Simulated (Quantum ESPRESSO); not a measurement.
# Which axis? Three views of NiPt

NiPt, tetragonal, space group P4/mmm (No. 123), with a = 2.661 Å and c = 3.521 Å. Cell and atoms were relaxed with LDA in Quantum ESPRESSO.

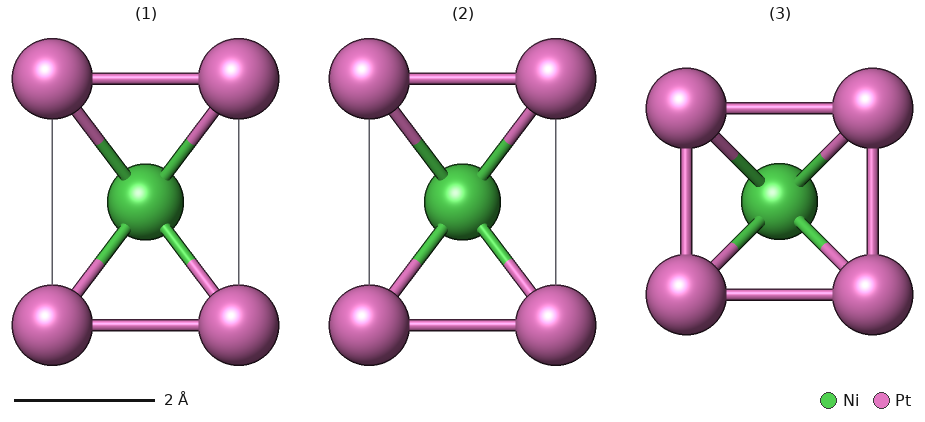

## Exercises

1. Which panel looks down c?

## Answers

1. Panel (3). Down c the outline of a tetragonal cell is a square, 2.66 Å on a side. The other two show rectangles of 2.66 by 3.52 Å.

Atoms that lie behind one another merge in such a view: the 9 balls drawn show at 5 places down a, 5 places down b and 5 places down c.

The structure is taken as given: this run doesn't tell whether it is the form that the compound takes at room conditions.

Measured cost: 6.4 min on 4 MPI ranks of Arm Neoverse V2, shared host (Quantum ESPRESSO's pw.x, cell relaxation, LDA, spin-polarised, NiPt, 2 atoms, k-mesh 16×16×12, cutoff 612.3 eV).

[This study's Quantum ESPRESSO runs used version 7.5.]
